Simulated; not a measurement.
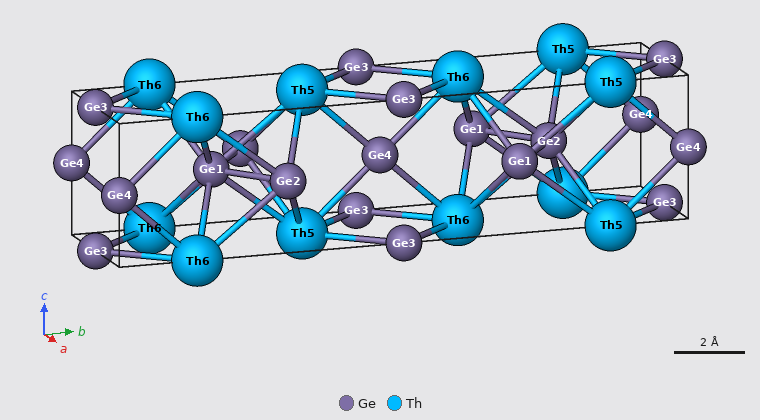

The input geometry (ball-and-stick view of the cell 2 times as large as that of the calculation, set on its symmetry axes, seen slightly off an axis; atoms are numbered from 1 in the order of the input).

# ThGe2: geometry relaxation (part 1 of 2)

The run: geometry relaxation of ThGe2 (Cmmm, 6 atoms in the cell). Method and program: DFT PBE, scalar-relativistic, plane waves, PAW, no spin polarisation.

The structure derives from a Materials Project entry. Figures and captions count atoms from 1; the log counts them from 0 in places.

### Log
```
basis.fft_grid_basis auto: the FFT boxes are laid along the combinations [[1, 1, 0], [0, 1, 0], [0, 0, 1]] of the cell's own vectors, 4.139, 8.968 and 4.276 Å long. The dense box has 30×60×30 points. Along the cell's own vectors, as sized, it would have 60×60×30, 2.00 times as many. Of the 8 symmetry operations that the crystal satisfies within crystal.symmetry.tolerance (time reversal apart; of a slab, those that keep its plane) the dense box along the cell's own vectors carries 8, and the one as laid loses 4 of those. basis.fft_grid_basis: typed keeps the cell's own vectors: state it where this run's energies or levels are differenced outside the engine with another run's, or held beside a run that keeps those vectors.
Engine: dft, aarch64-unknown-linux-gnu
Pseudopotentials: kind: paw
Pseudopotential: Ge, paw, valence charge 14, recommended cutoff 420 eV (normal), Ge.paw
Pseudopotential: Th, paw, valence charge 12, recommended cutoff 420 eV (normal), Th.paw
Functional definition: PBE
  parameter kappa = 0.804
  parameter beta = 0.06672455060314922
  exchange = pbe_x(kappa = kappa, mu = beta*pi^2/3)
  correlation = pbe_c(beta = beta)
Crystal: 6 atoms, lattice volume = 154.438 Å³
Basis set: ecut = 420 eV, 2981 PW (Γ), FFT grids on a1+a2, a2, a3, exchange–correlation on 60×120×60 points (8 copies of the dense FFT grid, shifted against one another)
Bands: 48, of which v1, the nominal top of the filled ones, is band 40 counted from 1 (39 counted from 0)
Symmetry: 8 space group operations
Space group: Cmmm (ITA 65), of the structure as read, at distance tolerance 5.4e-5 Å
k-points: 39 of 144
Non-local potential: Ge, projectors of the file, l = 0: 2, l = 1: 2, l = 2: 3, l = 3: 1
Non-local potential: Th, projectors of the file, l = 0: 3, l = 1: 2, l = 2: 2, l = 3: 3
PAW form: soft (Blöchl's): semilocal exchange-correlation on the pseudo side does not see the compensation charge
PAW one-centre angular grid: Ge, 590 points (default); XC on 64 Gauss nodes
PAW one-centre angular grid: Th, 590 points (default); XC on 64 Gauss nodes
Initial density: superposition of atomic densities (neutral atoms: chi_scale 0, normalization atom), corrected by the library's trained network
Initial wavefunctions: pseudopotential atomic-orbital guess
Functional: x = pbe(κ = 0.804, μ = 0.2195149727645171), c = pbe(β = 0.06672455060314922)
SCF iter   1: F=—  HF=-43650.802027 eV  |F-HF|=—  |Δ(HF+E_count)|=         —  Δρ=4.66e-3  dr2=6.50e-2  ethr=1.77e-3  ⟨swp⟩=5.6  Hψ=6777  notcnv=0
preconditioner: auto → Kerker (q_TF=auto, 2.445 Å⁻¹)  [metal: Δε(μ)=0.056 eV  Ē_g=18.082 eV  σ=0.050 eV  W_gap=0.46  n_scr=44 (ndim 8)  ℏωp=26.0 eV  f_vac=0.000  D(μ)=1.42/eV (n_scr^D=2)]
SCF iter   2: F=—  HF=-43650.800490 eV  |F-HF|=—  |Δ(HF+E_count)|=   1.54e-3  Δρ=2.86e-3  dr2=3.32e-2  ethr=8.13e-5  ⟨swp⟩=2.1  Hψ=2300  notcnv=0  defer=46
SCF iter   3: F=—  HF=-43650.800351 eV  |F-HF|=—  |Δ(HF+E_count)|=   1.39e-4  Δρ=7.36e-4  dr2=1.26e-3  ethr=4.15e-5  ⟨swp⟩=2.8  Hψ=3131  notcnv=0  defer=46
SCF iter   4: F=—  HF=-43650.799748 eV  |F-HF|=—  |Δ(HF+E_count)|=   6.03e-4  Δρ=3.60e-4  dr2=3.58e-4  ethr=1.57e-6  ⟨swp⟩=2.0  Hψ=3232  notcnv=0  defer=46
SCF iter   5: F=—  HF=-43650.799749 eV  |F-HF|=—  |Δ(HF+E_count)|=   7.82e-7  Δρ=1.12e-4  dr2=8.44e-5  ethr=4.47e-7  ⟨swp⟩=2.0  Hψ=1920  notcnv=0  defer=46
SCF iter   6: F=—  HF=-43650.799776 eV  |F-HF|=—  |Δ(HF+E_count)|=   2.72e-5  Δρ=3.38e-5  dr2=4.39e-6  ethr=1.05e-7  ⟨swp⟩=2.5  Hψ=3245  notcnv=0  defer=71
SCF iter   7: F=—  HF=-43650.799776 eV  |F-HF|=—  |Δ(HF+E_count)|=   1.40e-7  Δρ=1.47e-5  dr2=5.20e-7  ethr=5.49e-9  ⟨swp⟩=2.0  Hψ=2871  notcnv=0  defer=71
SCF iter   8: F=—  HF=-43650.799776 eV  |F-HF|=—  |Δ(HF+E_count)|=   2.19e-7  Δρ=6.57e-6  dr2=1.02e-7  ethr=1.25e-10  ⟨swp⟩=13.1  Hψ=9020  notcnv=0
SCF iter   9: F=-43650.799776 eV  HF=-43650.799776 eV  |F-HF|=1.81e-9  |Δ(HF+E_count)|=   1.19e-8  Δρ=2.15e-6  dr2=1.39e-8  ethr=1.25e-10  ⟨swp⟩=4.1  Hψ=5594  notcnv=0
SCF 1 converged in 9 iterations: F = -43650.799776 eV  dr2 = 1.39e-8
  greatest PAW one-centre occupation: 0.998 electrons in one spin orbital (limit 2), on the Ge atom at site 2 (counted from 0), in its partial waves of l = 2
relax step   1: F+E_penalty+E_count = -43650.79977624 eV  Δ(F+E_penalty+E_count) = +0.000e0 eV  max|allowed force component| = 1.354e-1 eV/Å  Δτ_max = 0.0000 Å  P = -6.336 GPa  Ω = 154.438 Å³  fix = [volume]  reactions: volume -6.336 GPa  (9 SCF iters, dr2 threshold 1.00e-7 eV, accepted)
Basis set: ecut = 420 eV, 3001 PW (Γ), FFT grids on a1+a2, a2, a3, exchange–correlation on 60×120×60 points (8 copies of the dense FFT grid, shifted against one another)
Initial density: handed on by an earlier stage of this run
Initial wavefunctions: those handed on with the density
iter 1 solved again at ethr=7.94e-6 eV; its pass at ethr=3.10e-3 eV (dr2=6.35e-3 eV) is discarded
SCF iter   1: F=—  HF=-43650.807191 eV  |F-HF|=—  |Δ(HF+E_count)|=         —  Δρ=1.20e-3  dr2=6.53e-3  ethr=7.94e-6  ⟨swp⟩=1.4  Hψ=10214  notcnv=0
preconditioner: auto → Resta (q_TF=auto, 2.445 Å⁻¹)  ε∞=3.1  [insulator: Δε(μ)=0.052 eV  Ē_g=18.060 eV  σ=0.050 eV  W_gap=0.53  n_scr=44 (ndim 8)  ℏωp=26.0 eV  f_vac=0.000  D(μ)=1.45/eV (n_scr^D=2)  ε∞_Penn≈3.1]
SCF iter   2: F=—  HF=-43650.806237 eV  |F-HF|=—  |Δ(HF+E_count)|=   9.54e-4  Δρ=5.49e-4  dr2=9.48e-4  ethr=7.94e-6  ⟨swp⟩=2.0  Hψ=2341  notcnv=0
SCF iter   3: F=—  HF=-43650.806103 eV  |F-HF|=—  |Δ(HF+E_count)|=   1.33e-4  Δρ=3.24e-4  dr2=1.56e-4  ethr=1.19e-6  ⟨swp⟩=2.0  Hψ=2552  notcnv=0
SCF iter   4: F=—  HF=-43650.806166 eV  |F-HF|=—  |Δ(HF+E_count)|=   6.25e-5  Δρ=1.46e-4  dr2=3.11e-5  ethr=1.96e-7  ⟨swp⟩=2.9  Hψ=3343  notcnv=0
SCF iter   5: F=—  HF=-43650.806163 eV  |F-HF|=—  |Δ(HF+E_count)|=   3.22e-6  Δρ=3.93e-5  dr2=1.95e-6  ethr=3.88e-8  ⟨swp⟩=2.9  Hψ=3279  notcnv=0
SCF iter   6: F=-43650.806163 eV  HF=-43650.806163 eV  |F-HF|=2.27e-8  |Δ(HF+E_count)|=   2.96e-7  Δρ=6.96e-6  dr2=6.69e-8  ethr=7.50e-10  ⟨swp⟩=9.5  Hψ=8507  notcnv=0
the search or the solves at the SCF's close seem to have found levels that the self-consistency loop had missed (the run counts 1). By its estimate they hold under 1e-12 electrons; where the run keeps them, the occupations were computed again with them
SCF 2 converged in 6 iterations: F = -43650.806163 eV  dr2 = 6.69e-8
relax step   2: F+E_penalty+E_count = -43650.80616293 eV  Δ(F+E_penalty+E_count) = -6.387e-3 eV  max|allowed force component| = 3.622e-2 eV/Å  Δτ_max = 0.0205 Å  P = -6.408 GPa  Ω = 154.438 Å³  energy of the carried Pulay correction = +6.310e-18 eV  fix = [volume]  reactions: volume -6.408 GPa  (6 SCF iters, dr2 threshold 6.00e-7 eV, accepted)
Initial wavefunctions: pseudopotential atomic-orbital guess (no wavefunctions were taken with the density)
iter 1 solved again at ethr=6.87e-8 eV; its pass at ethr=3.10e-3 eV (dr2=5.50e-5 eV) is discarded
SCF iter   1: F=—  HF=-43650.804950 eV  |F-HF|=—  |Δ(HF+E_count)|=         —  Δρ=3.32e-4  dr2=3.59e-6  ethr=6.87e-8  ⟨swp⟩=4.1  Hψ=12427  notcnv=0
preconditioner: auto → Resta (q_TF=auto, 2.445 Å⁻¹)  ε∞=3.1  [insulator: Δε(μ)=0.063 eV  Ē_g=18.077 eV  σ=0.050 eV  W_gap=0.62  n_scr=44 (ndim 8)  ℏωp=26.0 eV  f_vac=0.000  D(μ)=1.56/eV (n_scr^D=2)  ε∞_Penn≈3.1]
SCF iter   2: F=—  HF=-43650.805864 eV  |F-HF|=—  |Δ(HF+E_count)|=   9.14e-4  Δρ=1.67e-4  dr2=9.22e-7  ethr=4.49e-9  ⟨swp⟩=2.0  Hψ=2132  notcnv=0
SCF iter   3: F=—  HF=-43650.806152 eV  |F-HF|=—  |Δ(HF+E_count)|=   2.88e-4  Δρ=2.05e-6  dr2=5.87e-9  ethr=1.15e-9  ⟨swp⟩=1.6  Hψ=1907  notcnv=0
SCF iter   4: F=-43650.806152 eV  HF=-43650.806152 eV  |F-HF|=1.24e-9  |Δ(HF+E_count)|=   1.21e-8  Δρ=7.54e-7  dr2=1.10e-9  ethr=4.80e-12  ⟨swp⟩=8.5  Hψ=8157  notcnv=0
SCF 3 converged in 4 iterations: F = -43650.806152 eV  dr2 = 1.10e-9
relax step   3: F+E_penalty+E_count = -43650.80615210 eV  Δ(F+E_penalty+E_count) = +1.083e-5 eV  max|allowed force component| = 3.625e-2 eV/Å  Δτ_max = 0.0000 Å  P = -6.408 GPa  Ω = 154.438 Å³  fix = [volume]  reactions: volume -6.408 GPa  stress off target by 1.32e-1 GPa on what of the cell is left free  SCF on the basis re-selected at this cell (its energy is not comparable with the rows above)  (4 SCF iters)
```

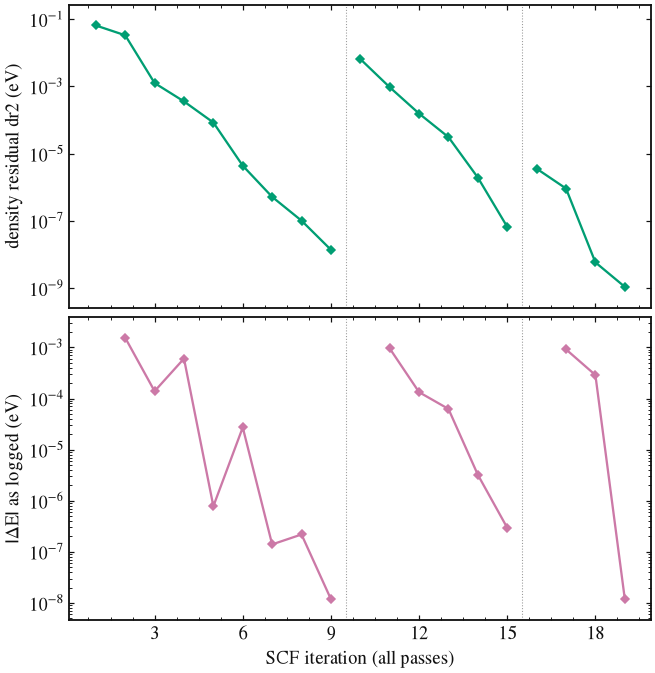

Convergence of the self-consistent field: density residual dr2 and size of the energy change against the SCF iteration. The dotted lines part the SCF passes of the relaxation: geometry steps, rejected trials and re-solves on a re-selected basis. The passes take 9, 6 and 4 iterations.

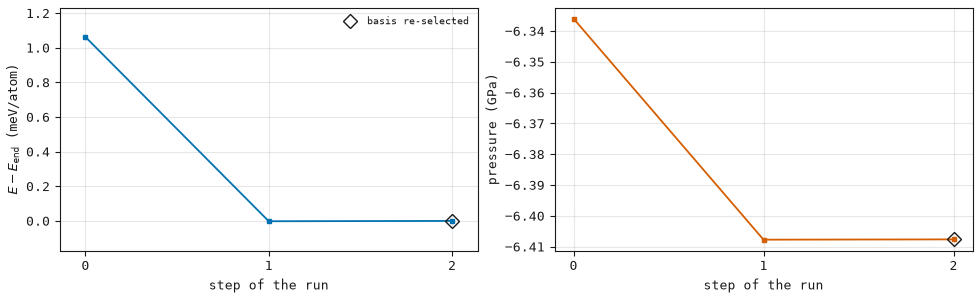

Progress of the relaxation, step by step (the first geometry is step 0 here and step 1 in the log).

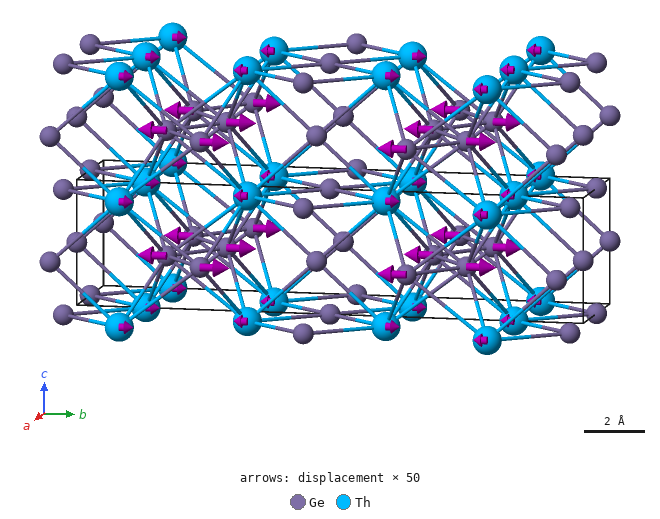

The starting structure with the displacements (without the part carried along by the change of the cell) as pink arrows, magnified 50 times (ball-and-stick view of the cell 2 times as large as that of the calculation, set on its symmetry axes, repeated 2 × 1 × 2, seen slightly off an axis). The largest moves relative to the cell, 0.020 Å, are those of Ge1 and Ge2. By element the largest moves are Ge 0.020 Å, Th 0.010 Å. The drawn cell changes at constant volume: a 4.139 → 4.174 Å (+0.8 %), b 17.451 → 17.288 Å (−0.9 %), c 4.276 → 4.280 Å (+0.1 %). Among the contacts that change: Ge1–Ge2 2.628 → 2.658 Å, Ge1–Th5 3.512 → 3.502 Å, Ge4–Th5 3.204 → 3.196 Å. The space group stays Cmmm (No. 65). After 1 geometry step the energy has fallen by 1.1 meV per atom. The largest force component goes from 0.14 to 0.036 eV/Å. Pressure: −6.34 GPa at the start and −6.41 GPa at the end. A last SCF at the same geometry on a re-selected plane-wave basis shifts the energy by +0.0 meV per atom. (Atoms are counted from 1 in the order of the input.)

Cost: the PBE fixed-volume relaxation behind this (6 atoms in its input) took 15 s (wall time) on 8 threads of Arm Neoverse N1, with a peak memory of 0.84 GiB. The command was `dft run input.yaml --threads 8 --pin off --max-ram 12288MiB --backend cpu --events-out ev --progress --plain --runs-dir out`. The host was shared with other jobs. The program was a development build.
